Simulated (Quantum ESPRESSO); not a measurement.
# MgO: phonon dispersion

Periclase (MgO), cubic, space group Fm3̄m (No. 225), a = 4.161 Å. The phonons were computed with LDA in Quantum ESPRESSO by linear response on a 4 × 4 × 4 mesh of wavevectors (a plane-wave cutoff of 612 eV and 8 × 8 × 8 k-points), at the computed lattice constants. The density of states beside it is slightly smoothed.

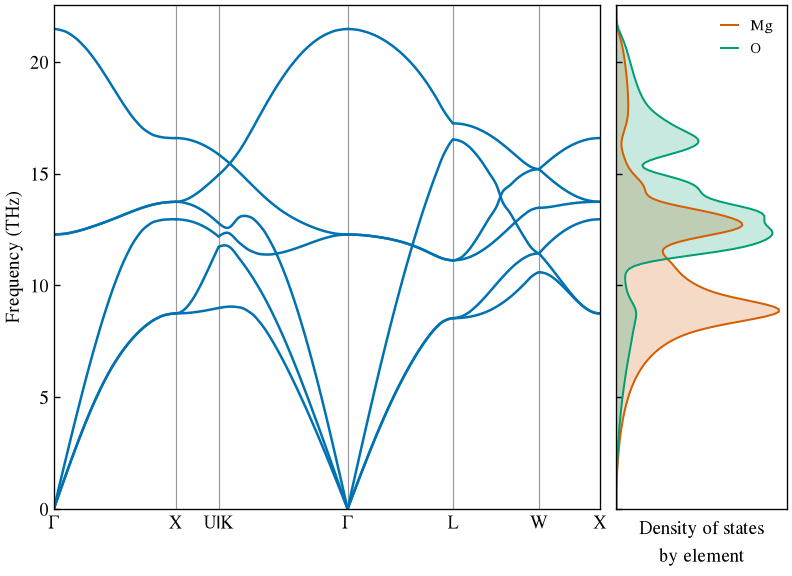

On the lines shown the spectrum ends at 21.47 THz, at Γ. In the lowest 30 % of the frequency range Mg has 67 % of the density of states, in the highest quarter O has 79 %. At 300 K the thermal energy kT corresponds to 6.25 THz; the harmonic heat capacity then reaches 73 % of the classical 3R per mole of atoms.

```
point                        frequencies (THz)
    Γ             0.00 (3×), 12.28 (2×), 21.47
    X      8.75 (2×), 12.96, 13.74 (2×), 16.59
 U, K  8.99, 11.72, 12.19, 12.79, 14.95, 15.87
    L      8.54 (2×), 11.12 (2×), 16.53, 17.25
    W     10.59, 11.43 (2×), 13.48, 15.20 (2×)
```

Measured cost of this study's runs, whether or not they are used above (LDA, MgO, 2 atoms, k-mesh 8×8×8, cutoff 45 Ry), on shared hosts:

| program | run | q-mesh | hardware | wall time |
| --- | --- | --- | --- | --- |
| Quantum ESPRESSO's pw.x | SCF | – | 2 MPI ranks of Arm Neoverse N1 | 4.5 s |
| Quantum ESPRESSO's ph.x | phonons by linear response | 4×4×4 | 2 MPI ranks of Arm Neoverse N1 | 23 min |
| Quantum ESPRESSO's matdyn.x | phonon dispersion | 4×4×4 | 1 thread of Arm Neoverse N1 | 0.53 s |

Each time is that of one step. Some steps read the files of earlier runs, which need not all be listed here.

[This study's Quantum ESPRESSO runs used version 7.5.]
